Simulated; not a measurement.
## Electronic structure of Hf in real space

```
CELL_PARAMETERS angstrom
3.19670 0.00000 0.00000
-1.59835 2.76842 0.00000
0.00000 0.00000 4.95664
ATOMIC_POSITIONS crystal
Hf 0.33333 0.66667 0.25000
Hf 0.66667 0.33333 0.75000
```

Space group P6₃/mmc; changed on purpose from its base cell (zz strain of -2 %, PAW files); computed pressure about 3 GPa in this cell.

Level of theory: DFT, PBE, PAW with the program's default frozen-core files, scalar-relativistic.

The density is the valence pseudo-density of a PAW calculation; it isn't the true density close to the nuclei.

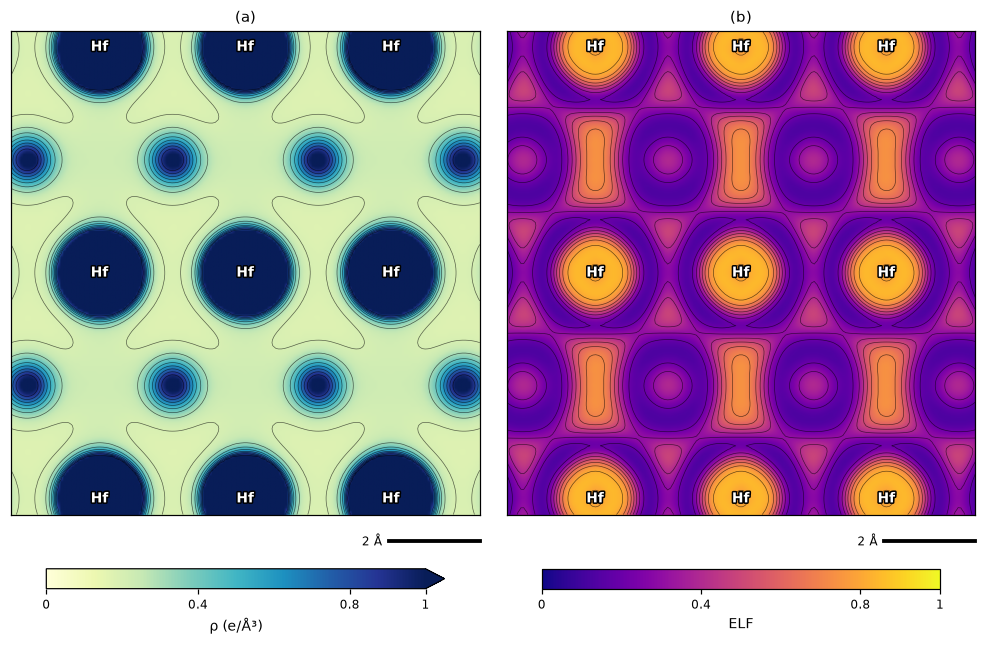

Figure 1. (a) valence electron density; (b) ELF on the (100) plane of the conventional cell.

Q: Interpret the plot.

A: The plane passes through Hf nuclei. Atoms just off the plane (Hf, 0.9 Å away) can leave unmarked features too. Hf–Hf (3.20 Å): the density is about 0.19 e/Å³ at the midpoint; the ELF is about 0.30 at the midpoint; no shared electron pair shows on this line. Between the atoms the lowest density in this plane is 0.18 e/Å³. The ELF has a maximum of about 0.75 in the space between the atoms, on no atom or two-centre bond. The features right at Hf lie inside the PAW spheres, where the map follows smoothed inner orbitals and isn't to be read closely.

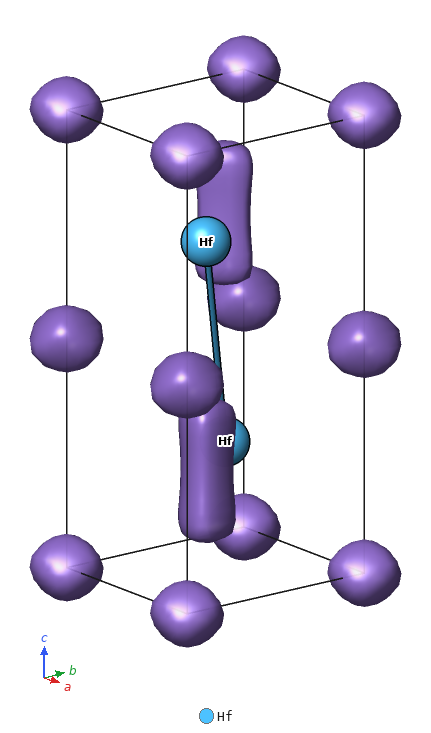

Figure 2. Isosurface of the electron localisation function at 0.65 (purple), seen slightly off an axis. Core shells and regions of very low density are left out. Sticks mark near contacts.

Q: Identify the bonds, lone pairs and shells in this picture.

A: The surface consists of four pockets between the atoms, centred on no nucleus (multi-centre or interstitial), counted in one cell of 2 atoms. Regions shared between cells count once. There are no localised bonds or lone pairs at this value. Profiles from the grid: Hf–Hf (3.09 Å): the ELF is about 0.20 at the midpoint (no shared electron pair shows on this line).

Q: Metal or insulator at this level of theory?

A: It is gapless in this calculation (a metal or semimetal).

Timing: the run behind this (2 atoms in its input) took 4.4 s on one thread of Intel Xeon 6975P-C (Granite Rapids), with a peak memory of 0.47 GiB. Launch command: `dft run input.yaml --threads 1 --pin off --max-ram 3072MiB --backend cpu --events-out ev --progress --plain --runs-dir out`. The host was shared with other jobs. The program was a development build.
